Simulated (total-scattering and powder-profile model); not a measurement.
# How small crystallites broaden the lines of Mo₃Sb₇

Mo₃Sb₇ (space group Im3̄m, No. 229); a = 9.621 Å (computed by DFT). The lines were simulated for Cu Kα₁ and Kα₂ radiation with everything equal but the crystallites: large ones, ones of 100 nm and 30 nm, and ones with a microstrain of 0.4 %. The left panel shows the shape that the simulation gives one line, without its neighbours; the right one shows the widths of all lines. All widths are those of the Kα₁ line alone; the Kα₂ line beside it widens the peak that is measured.

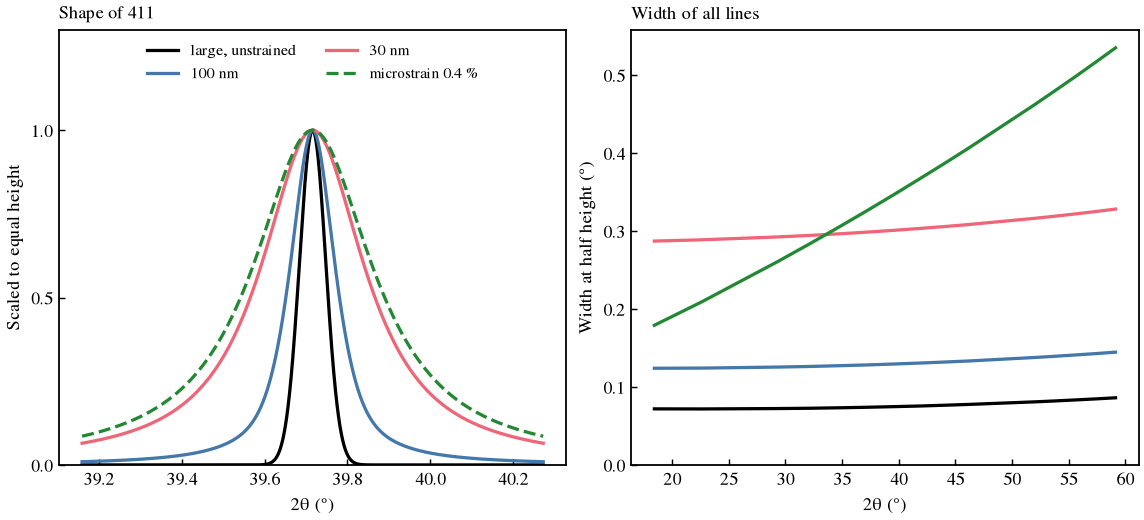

(411) at 39.7° is 0.075° wide for large, unstrained crystallites, which is the instrument's share, and 0.301° for crystallites of 30 nm. Scherrer's formula D = 0.9λ/(β cos θ), with the difference of 0.226° as β, gives 37 nm against the 30 nm put in; the two widths don't simply add, since the instrument's part is Gaussian and that of the size Lorentzian. Microstrain, a spread of the lattice constants, broadens lines by 4ε tan θ and so acts most at high angles (0.179° to 0.535° wide over this range at 0.4 %), while the size broadens them by 1/cos θ, nearly evenly at low angles. That difference tells the two apart.
